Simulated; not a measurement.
**SiO₂: density, localisation and related maps**

Input file:

```
crystal:
  lattice:
    - [4.1551517022, 0.0, 0.0]
    - [0.0, 4.1551517022, 0.0]
    - [0.0, 0.0, 2.6613102772]
  atoms:
    - { symbol: Si, position: [0.5, 0.5, 0.484443753] }
    - { symbol: Si, position: [0.0, 0.0, 0.015556247] }
    - { symbol: O, position: [0.6655294275, 0.7233211713, -0.0070421889] }
    - { symbol: O, position: [0.1655294275, 0.7766788287, 0.5070421889] }
    - { symbol: O, position: [0.3344705725, 0.2766788287, -0.0070421889] }
    - { symbol: O, position: [0.8344705725, 0.2233211713, 0.5070421889] }
basis:
  ecutwfc: 520.0
kpoints:
  mp_grid: { grid: [6, 6, 8] }
hamiltonian:
  xc: lda
  pseudopotentials: { kind: paw, paw: { folder: soft_1 } }
scf:
  occupations: { method: gaussian, width: 0.05 }
output:
  forces: true
  stress: true
  eigenvalues: true
  write_density: true
  write_potential: true
  elf: true
  volumetric_format: npy
```

Command:

```sh
dft run input.yaml --threads 2 --pin off --max-ram 4096MiB --backend cpu --events-out ev --progress --plain --runs-dir out
```

Below, planes, directions and counts refer to the conventional cell (a = 4.16 Å, b = 4.16 Å, c = 2.66 Å, α = 90.00°, β = 90.00°, γ = 90.00°).

Space group P2₁2₁2; a point of a scan over the structure, not its minimum; a structure from a database of computed crystals, not necessarily the ambient phase; not relaxed (largest force 0.6 eV/Å); computed pressure about −2 GPa in this cell; PAW files of the earlier set (soft_1).

These are results of an electronic-structure code, DFT LDA, scalar-relativistic, plane waves, PAW, not measurements.

Core electrons are frozen (PAW), and the valence fields are smoothed inside the atomic spheres.

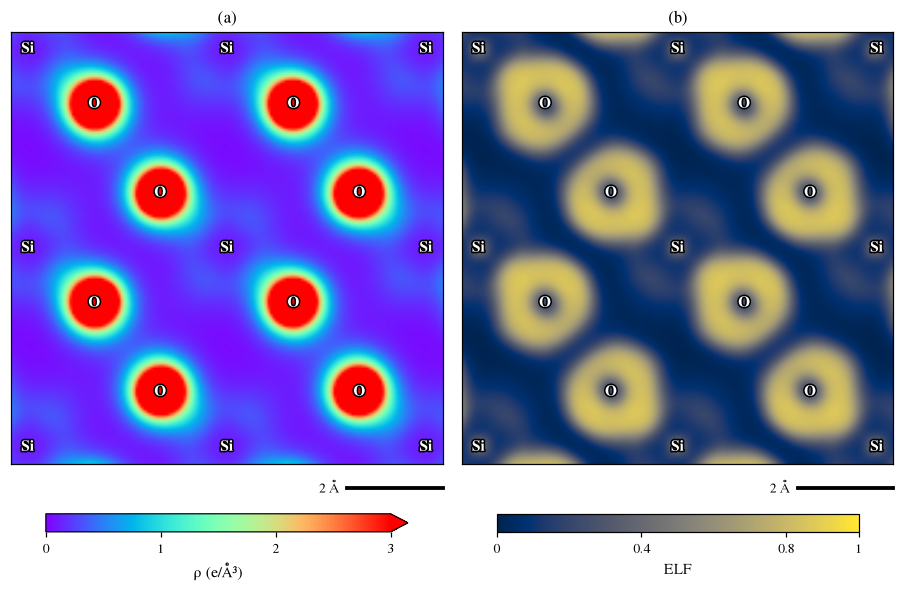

Figure 1. (a) valence pseudo-density; (b) electron localisation function on the (001) plane of the conventional cell.

Question: Describe what can be read from this map.

Answer: The plane passes through Si and O nuclei.
Si–O (1.80 Å): ρ at the midpoint is about 0.85 e/Å³; the ELF peaks at about 0.85 between the atoms.
Between the atoms the lowest density in this plane is 0.05 e/Å³.
The ELF also peaks beside O, away from the bonds: lone-pair regions.

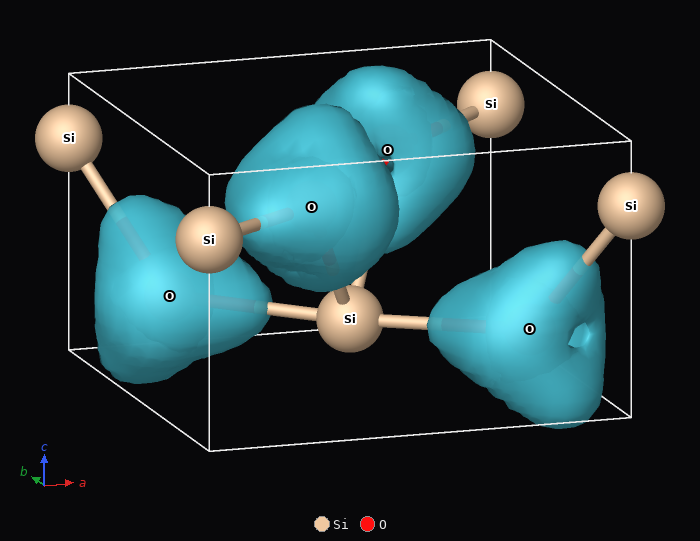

Figure 2. Isosurface of the ELF at 0.75 (cyan), seen slightly off an axis. Only the valence region is drawn (cores and ρ < 0.01 e/Å³ removed). Sticks mark near contacts.

Question: What do the ELF domains correspond to?

Answer: At this value the surface marks out four regions on O in which the atom's valence shell and bonds are merged, counted in one cell of 6 atoms. Regions shared between cells count once.


Si–O (1.74 Å): the ELF peaks at about 0.85 between the atoms.

Question: Does the calculation give a band gap?

Answer: It is gapped, with a Kohn–Sham gap of 5.9 eV on the k-point mesh (the band edges may lie off the mesh, which would make the gap smaller).

Time and hardware: the LDA single point behind this (6 atoms in its input) took 13 s of wall time on 2 threads of Arm Neoverse N1, with a peak memory of 0.38 GiB. The host was shared, and the program was a development build.
